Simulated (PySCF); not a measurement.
# Butanal (C₄H₈O): NMR shifts and electronic excitations at several levels of theory, part 3 of 3

PySCF 2.14.0. Atoms count from 0. The steps go on from the part before.

## Step 12: Excited states and response: PBE0/def2-SVPD

Job settings and geometry (Å):

```
{"job": {"kind": "uv", "xc": "PBE0", "basis": "def2-SVPD", "ip": true}, "charge": 0, "multiplicity": 1}
C     -1.673242    -0.196326     0.723323
C     -0.219064    -0.538675     0.445919
C      0.495525     0.516877    -0.378100
C      1.946127     0.225720    -0.632115
O      2.542408    -0.714366    -0.179382
H     -2.166326    -0.987628     1.307465
H     -1.764461     0.742173     1.293812
H     -2.244258    -0.069518    -0.210756
H     -0.146127    -1.506319    -0.077243
H      0.329852    -0.679774     1.390915
H      0.452163     1.510536     0.109794
H      0.009552     0.675292    -1.359564
H      2.468483     0.969888    -1.290456
```

Level: TDDFT PBE0/def2-SVPD, vertical, gas phase, core orbitals frozen in the response.

Log:

```text
coarse grid: 10392 points
cycle   1  E = -231.8680711391  dE =  4.299e-01  |g| = 7.407e-01  |ddm| = 4.344e+00
cycle   2  E = -231.4774552924  dE =  3.906e-01  |g| = 1.579e+00  |ddm| = 2.649e+00
cycle   3  E = -231.9839960115  dE = -5.065e-01  |g| = 1.270e-01  |ddm| = 1.988e+00
cycle   4  E = -231.9873622505  dE = -3.366e-03  |g| = 5.895e-02  |ddm| = 2.136e-01
cycle   5  E = -231.9881944901  dE = -8.322e-04  |g| = 8.124e-03  |ddm| = 8.180e-02
cycle   6  E = -231.9882083043  dE = -1.381e-05  |g| = 2.906e-03  |ddm| = 1.586e-02
cycle   7  E = -231.9882101704  dE = -1.866e-06  |g| = 7.194e-04  |ddm| = 4.128e-03
final grid: 99016 points
cycle   8  E = -232.0281134237  dE = -1.603e-05  |g| = 1.098e-02  |ddm| = 9.922e-02
cycle   9  E = -232.0280540850  dE =  5.934e-05  |g| = 2.054e-02  |ddm| = 3.056e-02
cycle  10  E = -232.0281380568  dE = -8.397e-05  |g| = 2.144e-03  |ddm| = 1.994e-02
cycle  11  E = -232.0281391207  dE = -1.064e-06  |g| = 1.385e-04  |ddm| = 2.366e-03
cycle  12  E = -232.0281391249  dE = -4.168e-09  |g| = 6.487e-05  |ddm| = 4.435e-04
cycle  13  E = -232.0281391260  dE = -1.041e-09  |g| = 1.275e-05  |ddm| = 1.058e-04
cycle  14  E = -232.0281391260  dE = -3.638e-11  |g| = 2.070e-06  |ddm| = 2.511e-05
converged SCF energy = -232.0281391260

Static polarisability (au): isotropic 53.568, principal 43.861 54.983 61.859

Singlet excitations
state   eV       nm        f      main configurations
  1   4.3718    283.6   0.00022   H->L 0.99
  2   7.0172    176.7   0.01416   H->L+1 0.88, H->L+2 0.08
  3   7.5976    163.2   0.07002   H->L+2 0.86
  4   7.6224    162.7   0.02919   H-1->L 0.95
  5   7.7889    159.2   0.00227   H-2->L 0.93
  6   8.0057    154.9   0.00953   H->L+3 0.93
  7   8.2619    150.1   0.00885   H->L+4 0.97
  8   8.3361    148.7   0.00004   H-3->L 0.94
  9   8.5789    144.5   0.01473   H->L+5 0.91
 10   8.8346    140.3   0.00892   H-1->L+1 0.96

Triplet excitations (Tamm-Dancoff, eV): 3.7241 6.0177 6.8339 7.4106
Vertical ionisation energy (delta-SCF) = 9.8361 eV
```

Wall time 39 s (1 thread of Arm Neoverse V1, shared host); peak memory 0.71 GiB.

This run: HOMO -7.48 eV, LUMO -0.70 eV; lowest singlet 4.37 eV.

## Step 13: TDDFT and polarisability: BHandHLYP/def2-SVPD

Same as in step 12 but for these lines:

```diff
@@ -1,2 +1,2 @@
-{"job": {"kind": "uv", "xc": "PBE0", "basis": "def2-SVPD", "ip": true}, "charge": 0, "multiplicity": 1}
+{"job": {"kind": "uv", "xc": "BHandHLYP", "basis": "def2-SVPD", "ip": true}, "charge": 0, "multiplicity": 1}
 C     -1.673242    -0.196326     0.723323
```

With the program's defaults for keys left out, this is: TDDFT BHandHLYP/def2-SVPD, vertical, gas phase, core orbitals frozen in the response.

Log:

```text
coarse grid: 10392 points
cycle   1  E = -232.0063346171  dE =  5.496e-01  |g| = 7.257e-01  |ddm| = 4.332e+00
cycle   2  E = -231.8624184657  dE =  1.439e-01  |g| = 1.164e+00  |ddm| = 1.943e+00
cycle   3  E = -232.1229283968  dE = -2.605e-01  |g| = 5.566e-02  |ddm| = 1.255e+00
cycle   4  E = -232.1235573414  dE = -6.289e-04  |g| = 3.663e-02  |ddm| = 1.121e-01
cycle   5  E = -232.1239042745  dE = -3.469e-04  |g| = 5.178e-03  |ddm| = 5.776e-02
cycle   6  E = -232.1239133281  dE = -9.054e-06  |g| = 1.914e-03  |ddm| = 1.175e-02
final grid: 99016 points
cycle   7  E = -232.1570016778  dE = -1.659e-05  |g| = 3.398e-03  |ddm| = 6.185e-02
cycle   8  E = -232.1570006435  dE =  1.034e-06  |g| = 4.390e-03  |ddm| = 9.333e-03
cycle   9  E = -232.1570044781  dE = -3.835e-06  |g| = 4.947e-04  |ddm| = 4.376e-03
cycle  10  E = -232.1570045350  dE = -5.688e-08  |g| = 2.079e-04  |ddm| = 6.961e-04
cycle  11  E = -232.1570045458  dE = -1.083e-08  |g| = 2.890e-05  |ddm| = 3.794e-04
cycle  12  E = -232.1570045462  dE = -3.200e-10  |g| = 1.275e-05  |ddm| = 6.814e-05
converged SCF energy = -232.1570045462

Static polarisability (au): isotropic 52.011, principal 43.117 53.514 59.403

Singlet excitations
state   eV       nm        f      main configurations
  1   4.5516    272.4   0.00025   H->L 0.96
  2   7.7566    159.8   0.02056   H->L+1 0.72, H->L+2 0.20
  3   8.5383    145.2   0.09351   H->L+2 0.62, H->L+5 0.14, H->L+1 0.12
  4   8.7958    141.0   0.03129   H->L+3 0.49, H-1->L 0.22, H-3->L 0.09
  5   8.8267    140.5   0.00140   H-2->L 0.65, H-5->L 0.16
  6   8.9200    139.0   0.08911   H-1->L 0.59, H->L+3 0.21
  7   9.1104    136.1   0.00712   H->L+4 0.85
  8   9.2882    133.5   0.00237   H-4->L 0.65, H-7->L 0.15
  9   9.3721    132.3   0.01366   H-1->L+1 0.84
 10   9.4727    130.9   0.05207   H-3->L 0.33, H->L+5 0.29, H-1->L 0.09

Triplet excitations (Tamm-Dancoff, eV): 3.9451 5.9094 7.5517 8.2226
Vertical ionisation energy (delta-SCF) = 9.8650 eV
```

Wall time 41 s (1 thread of Arm Neoverse V1, shared host); peak memory 0.71 GiB.

This run: HOMO -9.06 eV, LUMO 0.58 eV; lowest singlet 4.55 eV.

## Step 14: Excited states and response: CAM-B3LYP/def2-SVPD

Same as in step 13 but for these lines:

```diff
@@ -1,2 +1,2 @@
-{"job": {"kind": "uv", "xc": "BHandHLYP", "basis": "def2-SVPD", "ip": true}, "charge": 0, "multiplicity": 1}
+{"job": {"kind": "uv", "xc": "CAM-B3LYP", "basis": "def2-SVPD", "ip": true}, "charge": 0, "multiplicity": 1}
 C     -1.673242    -0.196326     0.723323
```

Level: TDDFT CAM-B3LYP/def2-SVPD, vertical, gas phase, core orbitals frozen in the response.

Log:

```text
coarse grid: 10392 points
cycle   1  E = -231.9991977238  dE =  5.498e-01  |g| = 7.754e-01  |ddm| = 4.530e+00
cycle   2  E = -231.7678618365  dE =  2.313e-01  |g| = 1.380e+00  |ddm| = 2.152e+00
cycle   3  E = -232.1280927916  dE = -3.602e-01  |g| = 6.478e-02  |ddm| = 1.428e+00
cycle   4  E = -232.1288758094  dE = -7.830e-04  |g| = 4.070e-02  |ddm| = 1.343e-01
cycle   5  E = -232.1292806046  dE = -4.048e-04  |g| = 6.058e-03  |ddm| = 5.911e-02
cycle   6  E = -232.1292910451  dE = -1.044e-05  |g| = 1.922e-03  |ddm| = 1.355e-02
cycle   7  E = -232.1292921137  dE = -1.069e-06  |g| = 7.382e-04  |ddm| = 5.006e-03
final grid: 99016 points
cycle   8  E = -232.1806541832  dE = -2.652e-05  |g| = 3.097e-03  |ddm| = 6.009e-02
cycle   9  E = -232.1806536649  dE =  5.184e-07  |g| = 3.701e-03  |ddm| = 9.094e-03
cycle  10  E = -232.1806564747  dE = -2.810e-06  |g| = 6.937e-04  |ddm| = 3.858e-03
cycle  11  E = -232.1806565633  dE = -8.858e-08  |g| = 1.748e-04  |ddm| = 8.324e-04
cycle  12  E = -232.1806565700  dE = -6.692e-09  |g| = 3.008e-05  |ddm| = 3.214e-04
cycle  13  E = -232.1806565702  dE = -2.498e-10  |g| = 7.498e-06  |ddm| = 5.212e-05
converged SCF energy = -232.1806565702

Static polarisability (au): isotropic 53.271, principal 44.014 54.780 61.020

Singlet excitations
state   eV       nm        f      main configurations
  1   4.3765    283.3   0.00025   H->L 0.98
  2   7.2404    171.2   0.01942   H->L+1 0.70, H->L+2 0.21
  3   8.0502    154.0   0.08944   H->L+2 0.57, H->L+5 0.16, H->L+3 0.13
  4   8.2867    149.6   0.03980   H-1->L 0.61, H-2->L 0.15, H->L+3 0.09
  5   8.3238    149.0   0.00947   H-2->L 0.57, H->L+3 0.14, H-5->L 0.10
  6   8.3789    148.0   0.02465   H->L+3 0.45, H-1->L 0.24, H->L+1 0.09
  7   8.5772    144.6   0.00822   H->L+4 0.90
  8   8.8774    139.7   0.00036   H-3->L 0.79, H-7->L 0.08
  9   9.0145    137.5   0.00836   H-1->L+1 0.85
 10   9.0913    136.4   0.01221   H->L+5 0.56, H->L+2 0.15

Triplet excitations (Tamm-Dancoff, eV): 3.7739 6.0862 7.0640 7.8181
Vertical ionisation energy (delta-SCF) = 10.0218 eV
```

Run time: 47 s. Hardware: 1 thread of Arm Neoverse V1, shared host; peak memory 0.78 GiB.

In short: HOMO -8.96 eV, LUMO 0.52 eV; lowest singlet 4.38 eV.

## Step 15: Side by side: NMR shifts

Shifts (ppm) of some atoms, chosen among heavy atoms and hydrogens apart, means over like atoms, with basis size and wall time:

```tsv
run	C3	C2	C1	C0	H12	H10	O4	functions	time
PBE0/cc-pVDZ	193.3	49.6	18.7	15.5	9.84	2.13	652.6	110	9.1 s
PBE0/cc-pVTZ	202.4	51.0	17.8	14.7	10.10	2.35	669.5	262	32 s
PBE0/aug-cc-pVDZ	197.4	50.1	18.3	14.4	10.32	2.48	627.1	187	19 s
PBE0/IGLO-III	208.9	53.0	18.2	14.8	10.21	2.42	676.1	255	28 s
PBE0/pcSseg-0	215.6	52.0	15.9	16.4	10.45	2.44	776.5	61	4.1 s
measured	–	45.7	15.7	13.3	–	2.37	–	–	–
```

Measured: solution, not stated per compound (mostly CDCl3 or CCl4); Pretsch, Buehlmann, Badertscher, Structure Determination of Organic Compounds, 4th ed. (2009).

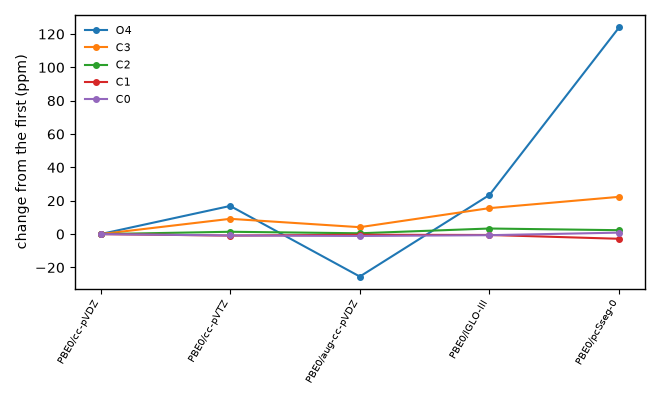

How five of the tabulated atoms move from run to run.

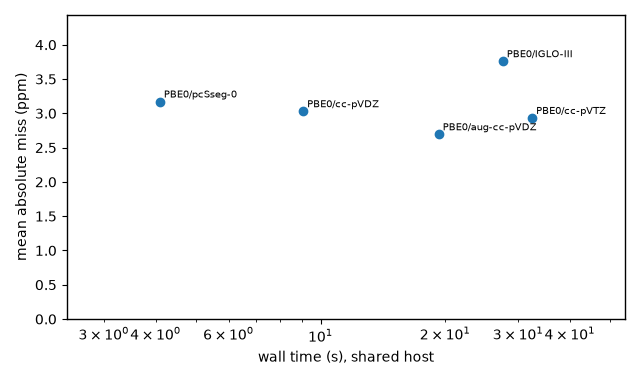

Cost against miss for the 3 measured ¹³C shifts.

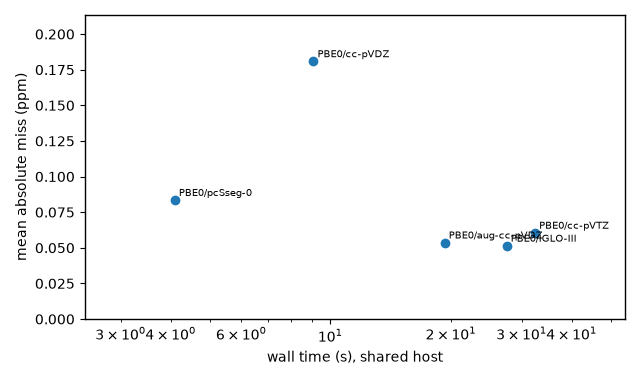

Cost against miss for the 3 measured ¹H shifts.

## Step 16: Run by run: electronic excitations

Excitations and ground-state properties, with basis size and wall time:

```tsv
run	lowest singlet (eV)	brightest (eV)	f	gap (eV)	α (Å³)	μ (D)	functions	time
HF/def2-SVPD	4.92	9.51	0.221	14.09	7.41	3.05	167	9.6 s
LDA/def2-SVPD	4.13	7.72	0.071	3.85	8.41	2.70	167	58 s
PBE/def2-SVPD	4.21	7.86	0.059	3.98	8.29	2.60	167	76 s
B3LYP/def2-SVPD	4.35	7.29	0.067	6.26	8.02	2.72	167	41 s
PBE0/def2-SVPD	4.37	7.60	0.070	6.78	7.94	2.73	167	39 s
BHandHLYP/def2-SVPD	4.55	8.54	0.094	9.64	7.71	2.86	167	41 s
CAM-B3LYP/def2-SVPD	4.38	8.05	0.089	9.49	7.89	2.79	167	47 s
```

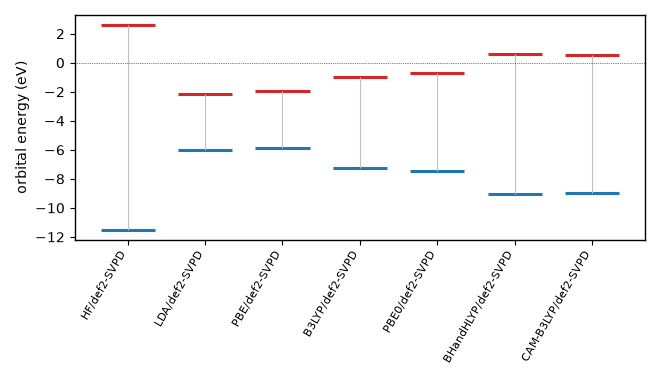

HOMO (blue) and LUMO (red) run by run.

Measured dipole: 2.72 D (gas; NIST CCCBDB Release 22 (SRD 101), experimental dipoles).

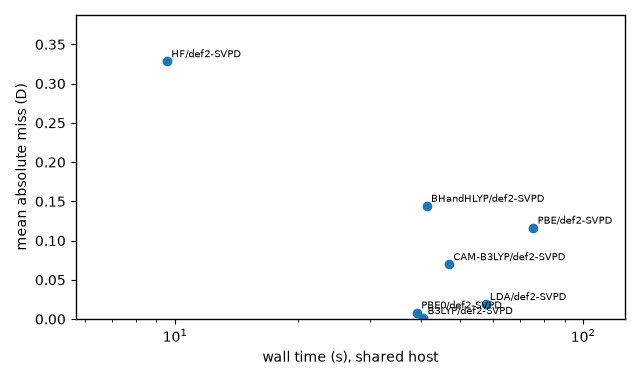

Cost against miss for the measured dipole.

Measured polarisability: 8.18 Å³ (gas; NIST CCCBDB Release 22 (SRD 101), experimental polarizabilities).

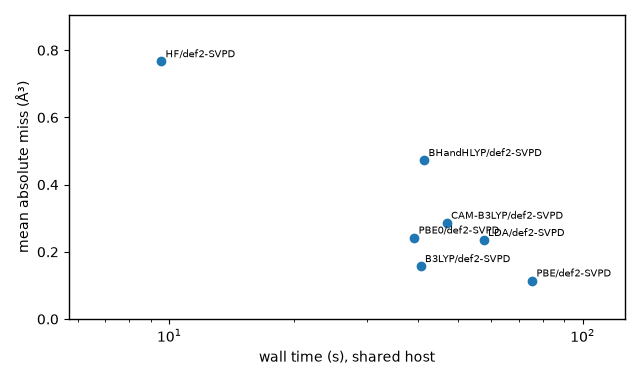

Cost against miss for the measured polarisability.

## Step 17: Summary of results

This closing draws on all 3 parts.

| quantity | value |
| --- | --- |
| rotational constants (main isotopes) | 15.10, 2.57, 2.29 GHz |
| ¹³C shifts against TMS (PBE0/cc-pVDZ) | 193.3, 49.6, 18.7, 15.5 ppm |
| ¹H shifts against TMS (PBE0/cc-pVDZ, means over atoms taken as alike) | 9.84, 2.13, 1.47, 0.84 ppm |
| ¹⁷O shifts against H2O (PBE0/cc-pVDZ) | 652.6 ppm |
| measured, and computed on the same scale | C2 δ 45.7, 49.6; C1 δ 15.7, 18.7; C0 δ 13.3, 15.5; H10 δ 2.37, 2.13; H8 δ 1.64, 1.47; H5 δ 0.97, 0.84 ppm |
| lowest singlet (HF/def2-SVPD) | 4.92 eV (252 nm), f = 0.000 |
| brightest single state of those computed | state 3, 9.51 eV, f = 0.221 |
| lowest triplet | 4.32 eV |
| vertical ionisation energy (ΔSCF) | 8.76 eV |
| range of the shift of O4 | 627.1 to 776.5 ppm |
| range of the lowest singlet | 4.13 to 4.92 eV |

What this shows: Single values in the summary come from the first run of each kind that ended normally (PBE0/cc-pVDZ; HF/def2-SVPD), which need not be the best level. The start was shaken at random, so part of the energy gained undoes that. Vibration, temperature and solvent are missing from the calculation, and it holds one conformer, so part of the miss against the measured shifts is not the functional's. The lowest singlet, at 4.92 eV, is HOMO→LUMO+3 0.84 and is dark; of the 10 states computed, the strongest absorption comes from state 3 at 9.51 eV. The lowest triplet lies 0.60 eV below the lowest singlet (triplets in Tamm-Dancoff, singlets in full TDDFT). At HF/def2-SVPD, the highest states lie near or above the ionisation energy, where they hang on the basis. The dipole moment, 3.05 D, compares with 2.72 D measured (one conformer here). For the 3 measured ¹H shifts, PBE0/IGLO-III misses least (0.05 ppm, 28 s) and PBE0/cc-pVDZ most (0.18 ppm, 9.1 s); the quickest, PBE0/pcSseg-0, misses by 0.08 ppm in 4.1 s. For the measured dipole, B3LYP/def2-SVPD misses least (0.00 D, 41 s) and HF/def2-SVPD most (0.33 D, 9.6 s). For the measured polarisability, PBE/def2-SVPD misses least (0.11 Å³, 76 s) and HF/def2-SVPD most (0.77 Å³, 9.6 s). One molecule ranks no method: errors cancel, and vibration and temperature are missing from all runs.
